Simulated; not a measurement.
**Run report: CH3S2, geometry relaxation**

System: CH3S2, multiplicity 2.
Method: UKS PBE-D4/def2-SVP.

Figures and captions count atoms from 1; the log counts them from 0 in places.

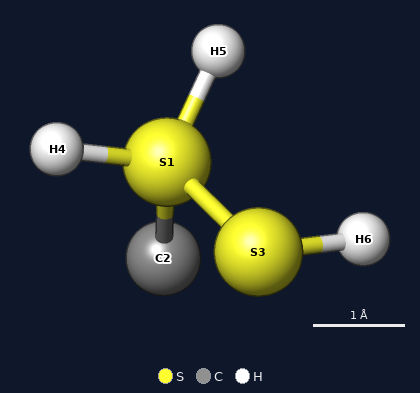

**Figure 1.** The input geometry (ball-and-stick view, seen at an oblique angle; atoms are numbered from 1 in the order of the input). Bond lengths as drawn: C–S 1.78 Å, H–S 1.34 to 1.36 Å and S–S 1.81 Å.

## Results in brief

```json
{"quantity": "outcome", "value": "converged"}
{"quantity": "total energy", "value": "−22731.1796 eV"}
{"quantity": "mean-field energy", "value": "−22731.0565 eV"}
{"quantity": "dispersion energy", "value": "−0.1232 eV"}
{"quantity": "⟨S²⟩", "value": "0.877"}
{"quantity": "SCF solution under orbital rotations", "value": "stable"}
{"quantity": "largest force (length of the vector) at the end", "value": "0.007 eV/Å"}
{"quantity": "dipole moment", "value": "2.96 D"}
{"quantity": "hardware", "value": "2 threads of Arm Neoverse V2, 23 GiB of memory available, shared host"}
{"quantity": "wall time", "value": "28 s (CPU time 52 s)"}
{"quantity": "peak memory", "value": "0.13 GiB"}
```

## Notes

⟨S²⟩ is 0.88 against 0.75 for a pure state: the solution is spin-contaminated.

## Input file
```yaml
crystal:
  periodic: [false, false, false]
  atoms:
    - {symbol: S, position_ang: [-0.433046, -0.024230, -0.311182]}
    - {symbol: C, position_ang: [0.813258, 0.455636, -1.484381]}
    - {symbol: S, position_ang: [0.582224, -0.779887, 0.985494]}
    - {symbol: H, position_ang: [-1.250167, -1.010938, -0.767604]}
    - {symbol: H, position_ang: [-1.170526, 1.004901, 0.185421]}
    - {symbol: H, position_ang: [1.149140, 0.364540, 1.400988]}
basis:
  gaussian: {orbitals: def2-SVP}
magnetization: {spin_polarized: true, initial_magnetization: 1}
hamiltonian: {xc: pbe, dispersion: d4}
relax: {f_tol: 0.03, max_steps: 250}
```

Launched with:
```bash
dft run in.yaml --threads 2 --pin off --events-out ev --progress --plain --max-ram 4352MiB
```

## What the program printed
```
Functional definition: PBE
  name "PBE"
  cite "Perdew, Burke & Ernzerhof, Phys. Rev. Lett. 77, 3865 (1996) doi:10.1103/PhysRevLett.77.3865"
  parent pbe
  parameter kappa = 0.804
  parameter beta = 0.06672455060314922
  exchange = pbe_x(kappa = kappa, mu = beta*pi^2/3)
  correlation = pbe_c(beta = beta)
742 factors; their error is unknown
mean field evaluation 1: about -22713.8610 eV, gradient 4.7e1 eV
mean field evaluation 2: about -22596.7843 eV, gradient 9.1e1 eV
mean field evaluation 4: about -22721.3737 eV, gradient 3.1e1 eV
mean field evaluation 8: about -22727.4505 eV, gradient 9.8e-1 eV
mean field evaluation 16: about -22727.4158 eV, gradient 4.9e-3 eV
mean field evaluation 32: about -22724.8046 eV, gradient 1.4e1 eV
mean field evaluation 64: about -22726.9301 eV, gradient 1.5e-1 eV
mean field -22727.41584656 eV, -835.2171271652 hartree, gradient 2.0e-6 eV, S^2 0.760786; 8 other end points of the search recorded, 0 dependent functions left out
the calculation of the forces begins
reference -22727.41587437 eV, -835.2171281873 hartree; 21, 20 occupied and 44, 45 virtual orbitals, 742 factors
relax step   1: F+E_penalty+E_count = -22727.55895232 eV  Δ(F+E_penalty+E_count) = +0.000e0 eV  max|allowed force component| = 1.038e1 eV/Å  Δτ_max = 0.0000 Å  (193 SCF iters, accepted)
these checks for a lower state are left out or cut short: starts, cluster_reference, orbital_swaps, neighbouring_geometries, increment
742 factors; their error is unknown
mean field -22729.95330404 eV, -835.3103770078 hartree, gradient 2.1e-5 eV, S^2 0.755317; 0 other end points of the search recorded, 0 dependent functions left out
[... from here on the field's lines of each further geometry are left out, up to the last ...]
relax step   2: F+E_penalty+E_count = -22730.09300464 eV  Δ(F+E_penalty+E_count) = -2.534e0 eV  max|allowed force component| = 4.160e0 eV/Å  Δτ_max = 0.1976 Å  (50 SCF iters, accepted)
relax step   3: F+E_penalty+E_count = -22730.65885799 eV  Δ(F+E_penalty+E_count) = -5.659e-1 eV  max|allowed force component| = 1.629e0 eV/Å  Δτ_max = 0.1948 Å  (50 SCF iters, accepted)
relax step   4: F+E_penalty+E_count = -22730.93361218 eV  Δ(F+E_penalty+E_count) = -2.748e-1 eV  max|allowed force component| = 1.054e0 eV/Å  Δτ_max = 0.1939 Å  (46 SCF iters, accepted)
relax step   5: F+E_penalty+E_count = -22731.08300939 eV  Δ(F+E_penalty+E_count) = -1.494e-1 eV  max|allowed force component| = 4.965e-1 eV/Å  Δτ_max = 0.1942 Å  (47 SCF iters, accepted)
relax step   6: F+E_penalty+E_count = -22731.13168422 eV  Δ(F+E_penalty+E_count) = -4.867e-2 eV  max|allowed force component| = 2.150e-1 eV/Å  Δτ_max = 0.1744 Å  (47 SCF iters, accepted)
relax step   7: F+E_penalty+E_count = -22731.15114283 eV  Δ(F+E_penalty+E_count) = -1.946e-2 eV  max|allowed force component| = 2.640e-1 eV/Å  Δτ_max = 0.2000 Å  (43 SCF iters, accepted)
relax step   8: F+E_penalty+E_count = -22731.16970097 eV  Δ(F+E_penalty+E_count) = -1.856e-2 eV  max|allowed force component| = 2.763e-1 eV/Å  Δτ_max = 0.1987 Å  (44 SCF iters, accepted)
relax step   9: F+E_penalty+E_count = -22731.17335743 eV  Δ(F+E_penalty+E_count) = -3.656e-3 eV  max|allowed force component| = 2.422e-1 eV/Å  Δτ_max = 0.1030 Å  (39 SCF iters, accepted)
relax step  10: F+E_penalty+E_count = -22731.17340798 eV  Δ(F+E_penalty+E_count) = -5.055e-5 eV  max|allowed force component| = 2.929e-1 eV/Å  Δτ_max = 0.0682 Å  (39 SCF iters, accepted)
relax step  11: F+E_penalty+E_count = -22731.17860034 eV  Δ(F+E_penalty+E_count) = -5.192e-3 eV  max|allowed force component| = 3.250e-2 eV/Å  Δτ_max = 0.0666 Å  (37 SCF iters, accepted)
relax step  12: F+E_penalty+E_count = -22731.17899558 eV  Δ(F+E_penalty+E_count) = -3.952e-4 eV  max|allowed force component| = 5.663e-2 eV/Å  Δτ_max = 0.0237 Å  (38 SCF iters, accepted)
relax step  13: F+E_penalty+E_count = -22731.17922755 eV  Δ(F+E_penalty+E_count) = -2.320e-4 eV  max|allowed force component| = 5.826e-2 eV/Å  Δτ_max = 0.0167 Å  (36 SCF iters, accepted)
relax step  14: F+E_penalty+E_count = -22731.17840175 eV  Δ(F+E_penalty+E_count) = +8.258e-4 eV  max|allowed force component| = 1.590e-1 eV/Å  Δτ_max = 0.0886 Å  (37 SCF iters, rejected (line search))
relax step  15: F+E_penalty+E_count = -22731.17959378 eV  Δ(F+E_penalty+E_count) = -3.662e-4 eV  max|allowed force component| = 1.108e-2 eV/Å  Δτ_max = 0.0344 Å  (37 SCF iters, accepted)
relax step  16: F+E_penalty+E_count = -22731.17938747 eV  Δ(F+E_penalty+E_count) = +2.063e-4 eV  max|allowed force component| = 3.193e-2 eV/Å  Δτ_max = 0.0315 Å  (38 SCF iters, rejected (line search))
the calculation of the forces begins
reference -22731.05645734 eV, -835.3509171437 hartree; 21, 20 occupied and 44, 45 virtual orbitals, 742 factors
relax step  17: F+E_penalty+E_count = -22731.17961412 eV  Δ(F+E_penalty+E_count) = -2.034e-5 eV  max|allowed force component| = 5.351e-3 eV/Å  Δτ_max = 0.0085 Å  (33 SCF iters, accepted)
742 factors; their error is unknown
mean field evaluation 224: about -22731.0964 eV, gradient 1.6e-1 eV
mean field evaluation 256: about -22730.9660 eV, gradient 3.3e0 eV
```

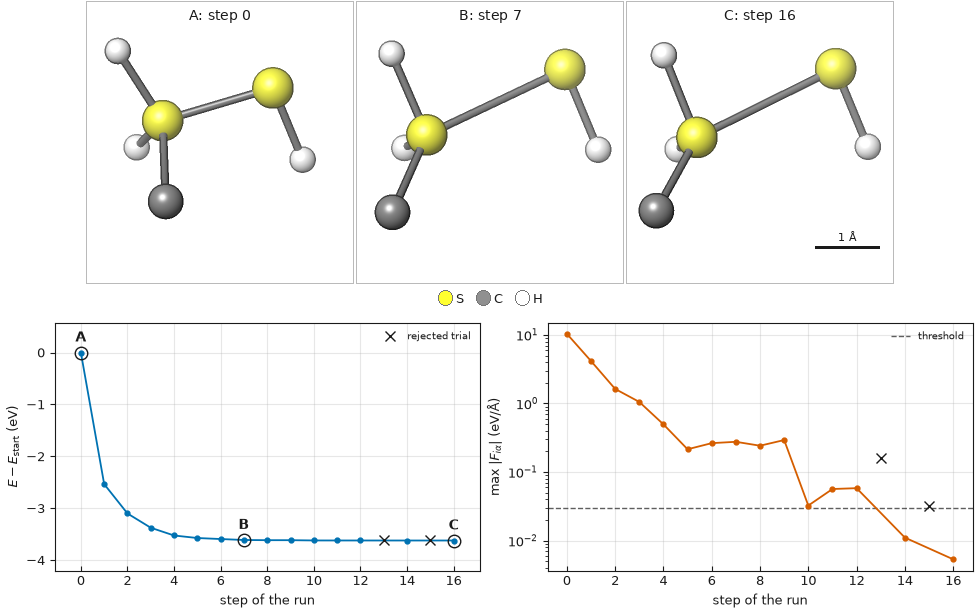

**Figure 2.** Frames of the relaxation (ball-and-stick view, seen at a tilt) above the curves, on which the letters mark them (the first geometry is step 0 here and step 1 in the log).

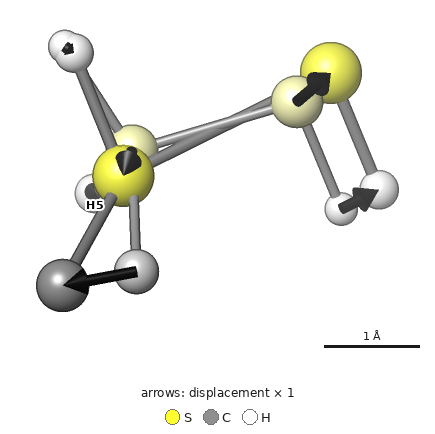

**Figure 3.** Start (faint) and end (solid) with the displacements as black arrows, at true length (ball-and-stick view, seen at a tilt). The two geometries are laid on each other by the best rigid fit. After 16 geometry steps the energy has fallen by 3.621 eV. Largest force component: 10 eV/Å at the start, 0.0054 eV/Å at the end. The line search rejected the trial steps at points 13, 15 (counted from 0) and went back. The atom that moves furthest after the best rigid fit is C2 (0.80 Å). Largest moves by element: C 0.80 Å, S 0.63 Å, H 0.48 Å. Among the contacts that change: S1–S3 1.812 → 2.556 Å, S1–C2 1.778 → 1.680 Å, S1–H4 1.360 → 1.397 Å, S1–H5 1.360 → 1.393 Å. Among the angles that change: C2–S1–S3 101.1° → 143.3°, S3–S1–H5 111.0° → 87.4°, S3–S1–H4 105.9° → 86.9°. (Atoms are counted from 1 in the order of the input.)

```
mean field -22731.05643372 eV, -835.3509162757 hartree, gradient 1.7e-5 eV, S^2 0.876735; 9 other end points of the search recorded, 0 dependent functions left out
the calculation of the forces begins
reference -22731.05645734 eV, -835.3509171437 hartree; 21, 20 occupied and 44, 45 virtual orbitals, 742 factors
Total energy: -22731.17963774 eV, -835.3554439400 hartree
Atom 0 at    -0.233452     0.090534    -0.646897 Å, force    -0.001393     0.004166    -0.005351 eV/Å
Atom 1 at     0.343276     0.723872    -2.091917 Å, force     0.001275    -0.000578    -0.001688 eV/Å
Atom 2 at     0.498670    -0.943119     1.573026 Å, force     0.000884    -0.000407     0.002780 eV/Å
Atom 3 at    -1.159954    -0.950977    -0.739849 Å, force     0.002100     0.000353     0.003762 eV/Å
Atom 4 at    -1.043756     0.947762     0.093385 Å, force    -0.001369    -0.001195     0.001336 eV/Å
Atom 5 at     1.286100     0.141950     1.820988 Å, force    -0.001497    -0.002339    -0.000839 eV/Å
Dipole moment:    -0.594243     0.149643     0.070007 e Å
```

## Trajectory as extended XYZ (Å, eV, eV/Å), 17 frames, from step=1 to step=17
```
6
Properties=species:S:1:pos:R:3:forces:R:3 step=1 energy=-22727.55895
S    -0.4330   -0.0242   -0.3112    2.8956   5.9001 -10.3754
C     0.8133    0.4556   -1.4844   -1.7976  -0.2582   1.5825
S     0.5822   -0.7799    0.9855    3.8613  -4.9796   6.8442
H    -1.2502   -1.0109   -0.7676   -2.6283  -1.4525   1.0597
H    -1.1705    1.0049    0.1854   -2.5249   0.3319   0.8916
H     1.1491    0.3645    1.4010    0.1939   0.4583  -0.0025
6
Properties=species:S:1:pos:R:3:forces:R:3 step=2 energy=-22730.09300
S    -0.3223    0.0543   -0.4548    0.7898   2.1305  -4.1603
C     0.8712    0.5427   -1.5845   -1.5537  -0.1213   1.2794
S     0.5808   -0.8583    1.1141    0.8796  -1.7035   2.5676
H    -1.3288   -0.9863   -0.6289   -0.1377  -0.2679   0.6072
H    -1.2909    0.9347    0.1398   -0.1419   0.0116  -0.2385
H     1.1810    0.3230    1.4229    0.1640  -0.0494  -0.0553
6
Properties=species:S:1:pos:R:3:forces:R:3 step=3 energy=-22730.65886
S    -0.2866    0.1244   -0.5550   -1.6295  -1.0463   0.3882
C     0.8069    0.6720   -1.6247   -0.0490   0.4918  -0.3888
S     0.4791   -0.9252    1.2662    0.9508   0.5991   0.8756
H    -1.2471   -1.0464   -0.4926    0.2342   0.7569  -0.6185
H    -1.3255    0.9670    0.0157    0.6458  -0.0789  -0.5514
H     1.2641    0.2181    1.3991   -0.1524  -0.7226   0.2949
6
Properties=species:S:1:pos:R:3:forces:R:3 step=4 energy=-22730.93361
S    -0.3093    0.0824   -0.5789   -1.0537  -0.4397   0.5318
C     0.7109    0.7159   -1.6719   -0.0033   0.3712  -0.5368
S     0.5224   -0.8947    1.3740    0.4050   0.1637   0.5842
H    -1.3077   -1.0283   -0.5938    0.5459   0.4340  -0.1218
H    -1.3163    0.9583   -0.0605    0.4808  -0.0739  -0.3544
H     1.3909    0.1765    1.5398   -0.3747  -0.4554  -0.1029
6
Properties=species:S:1:pos:R:3:forces:R:3 step=5 energy=-22731.08301
S    -0.2901    0.0677   -0.5803   -0.4144   0.0736  -0.1345
C     0.5891    0.7881   -1.8050   -0.3559  -0.2118   0.1885
S     0.5183   -0.9217    1.5032    0.2417   0.2583   0.1897
H    -1.2723   -1.0142   -0.6129    0.4965   0.3194  -0.1177
H    -1.2692    0.9676   -0.1194    0.3155  -0.1030  -0.0835
H     1.4151    0.1225    1.6232   -0.2835  -0.3366  -0.0425
6
Properties=species:S:1:pos:R:3:forces:R:3 step=6 energy=-22731.13168
S    -0.2679    0.0651   -0.5847   -0.1759   0.1448  -0.0585
C     0.4463    0.8037   -1.9038    0.0778  -0.1375  -0.0998
S     0.5147   -0.9345    1.5893   -0.0348   0.0469  -0.0217
H    -1.2133   -0.9932   -0.6566    0.1714   0.0197  -0.0366
H    -1.2038    0.9841   -0.1401   -0.0143  -0.0388   0.2150
H     1.4148    0.0848    1.7047   -0.0242  -0.0351   0.0016
6
Properties=species:S:1:pos:R:3:forces:R:3 step=7 energy=-22731.15114
S    -0.2552    0.1478   -0.5848   -0.1307  -0.2640  -0.0947
C     0.3840    0.7578   -2.0035    0.1021   0.0749  -0.0619
S     0.3565   -0.8242    1.6426    0.1043   0.0473   0.0955
H    -1.0302   -1.0146   -0.6989   -0.0818   0.1322  -0.0952
H    -1.2204    0.9669   -0.0104   -0.0442  -0.0076   0.0656
H     1.4562   -0.0237    1.6637    0.0503   0.0172   0.0907
6
Properties=species:S:1:pos:R:3:forces:R:3 step=8 energy=-22731.16970
S    -0.2613    0.0656   -0.6250    0.0572   0.2763  -0.0275
C     0.4087    0.7467   -2.0009   -0.0398  -0.0653  -0.0171
S     0.4696   -0.9050    1.5989    0.1391   0.1278   0.0639
H    -1.1874   -0.9751   -0.7693    0.0057  -0.0167   0.0660
H    -1.0982    0.9441    0.0679    0.0251  -0.1214  -0.0416
H     1.3595    0.1337    1.7370   -0.1873  -0.2008  -0.0437
6
Properties=species:S:1:pos:R:3:forces:R:3 step=9 energy=-22731.17336
S    -0.2529    0.1004   -0.6520   -0.0636  -0.0413   0.2422
C     0.3538    0.7477   -2.0762    0.0206   0.0152  -0.0993
S     0.4748   -0.9171    1.6186    0.0784   0.1641  -0.0575
H    -1.1514   -0.9742   -0.7468    0.0439   0.0814  -0.0033
H    -1.1121    0.9612    0.0359    0.0593  -0.0968  -0.0298
H     1.3787    0.0921    1.8293   -0.1387  -0.1226  -0.0523
6
Properties=species:S:1:pos:R:3:forces:R:3 step=10 energy=-22731.17341
S    -0.2531    0.1035   -0.6314    0.1139   0.0666  -0.0417
C     0.3676    0.7438   -2.0536    0.0041  -0.0001  -0.0069
S     0.4306   -0.8659    1.6271   -0.2394  -0.2929  -0.0086
H    -1.1253   -0.9739   -0.7634   -0.0647  -0.0668   0.0214
H    -1.1245    0.9359    0.0610   -0.0440   0.0326   0.0184
H     1.3956    0.0666    1.7690    0.2302   0.2606   0.0175
6
Properties=species:S:1:pos:R:3:forces:R:3 step=11 energy=-22731.17860
S    -0.2443    0.0983   -0.6348   -0.0283  -0.0008   0.0325
C     0.3702    0.7349   -2.0617   -0.0075  -0.0003   0.0000
S     0.4629   -0.9138    1.6022    0.0091   0.0132  -0.0151
H    -1.1460   -0.9643   -0.7475    0.0019   0.0111  -0.0090
H    -1.0979    0.9448    0.0728    0.0322  -0.0200  -0.0211
H     1.3459    0.1101    1.7777   -0.0074  -0.0032   0.0127
6
Properties=species:S:1:pos:R:3:forces:R:3 step=12 energy=-22731.17900
S    -0.2418    0.0953   -0.6373   -0.0042   0.0112   0.0133
C     0.3633    0.7322   -2.0684   -0.0058  -0.0027   0.0000
S     0.4749   -0.9228    1.5936   -0.0449  -0.0507  -0.0210
H    -1.1504   -0.9610   -0.7455   -0.0051   0.0039  -0.0014
H    -1.0823    0.9472    0.0775    0.0168  -0.0183  -0.0104
H     1.3272    0.1192    1.7889    0.0432   0.0566   0.0196
6
Properties=species:S:1:pos:R:3:forces:R:3 step=13 energy=-22731.17923
S    -0.2395    0.0935   -0.6393   -0.0028   0.0173   0.0023
C     0.3584    0.7296   -2.0741   -0.0050  -0.0040   0.0023
S     0.4828   -0.9293    1.5869   -0.0461  -0.0555  -0.0165
H    -1.1536   -0.9582   -0.7435   -0.0040   0.0013   0.0012
H    -1.0718    0.9482    0.0813    0.0138  -0.0174  -0.0073
H     1.3146    0.1262    1.7973    0.0442   0.0583   0.0180
6
Properties=species:S:1:pos:R:3:forces:R:3 step=14 energy=-22731.17840 accepted=F
S    -0.2263    0.0860   -0.6534   -0.0307   0.0257  -0.0169
C     0.3285    0.7177   -2.1096   -0.0029  -0.0118   0.0185
S     0.5217   -0.9639    1.5550    0.0969   0.1555   0.0492
H    -1.1683   -0.9439   -0.7319    0.0186   0.0158   0.0040
H    -1.0141    0.9527    0.1030    0.0125  -0.0263  -0.0124
H     1.2493    0.1614    1.8458   -0.0943  -0.1590  -0.0424
6
Properties=species:S:1:pos:R:3:forces:R:3 step=15 energy=-22731.17959
S    -0.2338    0.0924   -0.6463   -0.0111  -0.0023  -0.0057
C     0.3435    0.7244   -2.0913    0.0040   0.0020  -0.0033
S     0.4949   -0.9398    1.5739    0.0032  -0.0046   0.0079
H    -1.1573   -0.9522   -0.7392    0.0052   0.0024   0.0021
H    -1.0496    0.9481    0.0897    0.0014   0.0019   0.0023
H     1.2932    0.1372    1.8219   -0.0027   0.0005  -0.0032
6
Properties=species:S:1:pos:R:3:forces:R:3 step=16 energy=-22731.17939 accepted=F
S    -0.2290    0.0905   -0.6474   -0.0034  -0.0163  -0.0145
C     0.3361    0.7209   -2.0988    0.0073   0.0025  -0.0014
S     0.5075   -0.9546    1.5652    0.0155   0.0319   0.0018
H    -1.1586   -0.9484   -0.7326   -0.0063   0.0054  -0.0037
H    -1.0296    0.9517    0.0977   -0.0091  -0.0010   0.0100
H     1.2645    0.1500    1.8247   -0.0040  -0.0226   0.0077
6
Properties=species:S:1:pos:R:3:forces:R:3 step=17 energy=-22731.17961
S    -0.2335    0.0905   -0.6469   -0.0014   0.0042  -0.0054
C     0.3433    0.7239   -2.0919    0.0013  -0.0006  -0.0017
S     0.4987   -0.9431    1.5730    0.0009  -0.0004   0.0028
H    -1.1600   -0.9510   -0.7398    0.0021   0.0004   0.0038
H    -1.0438    0.9478    0.0934   -0.0014  -0.0012   0.0013
H     1.2861    0.1419    1.8210   -0.0015  -0.0023  -0.0008
```

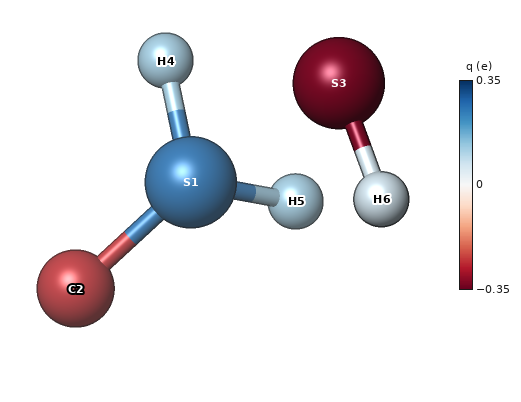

**Figure 4.** Mulliken charges, as the colour of each atom (ball-and-stick view, seen at a tilt; atoms are numbered from 1 in the order of the input). By element: S −0.33 to +0.26, C −0.25 and H +0.06 to +0.13 e.
